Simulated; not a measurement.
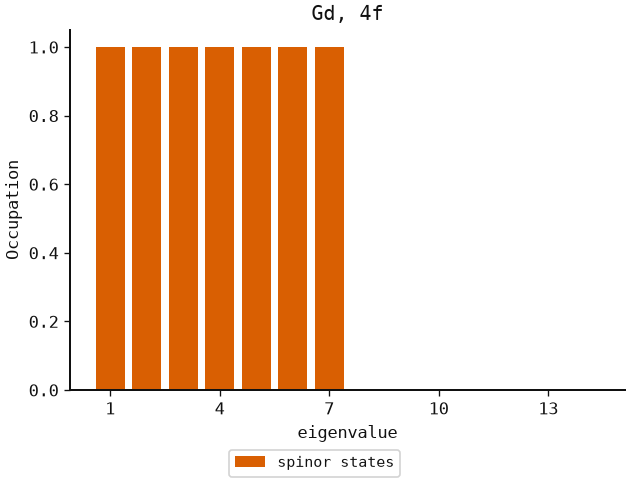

Eigenvalues of the local occupation matrix of the f shell (Löwdin-orthogonalised atomic projectors).

System: GdAlGa, space group P-6m2 (No. 187), 3 atoms in the cell, GdAlGa type.

Method: DFT LDA+U, scalar-relativistic, plane waves, PAW, Ueff = 7 eV on Gd f, 8×8×8 k mesh, 420 eV cutoff, Gaussian smearing of 0.05 eV.

What configuration do these occupations show?

Counting eigenvalues over 0.6 as filled, Gd has 7 filled f states (f⁷); the eigenvalues sum to 7.0.

The run is magnetic, with a net spin moment of 7.2 μB a cell, so time reversal doesn't pair the spinor levels. Open shells can settle in several states, and this one need not be the lowest.

Cost: the LDA+U single point behind this (3 atoms in its input) needed 5.9 min on 4 threads of Arm Neoverse V1, with a peak memory of 4.2 GiB. The host was shared, so the time is rough. The program was a development build.
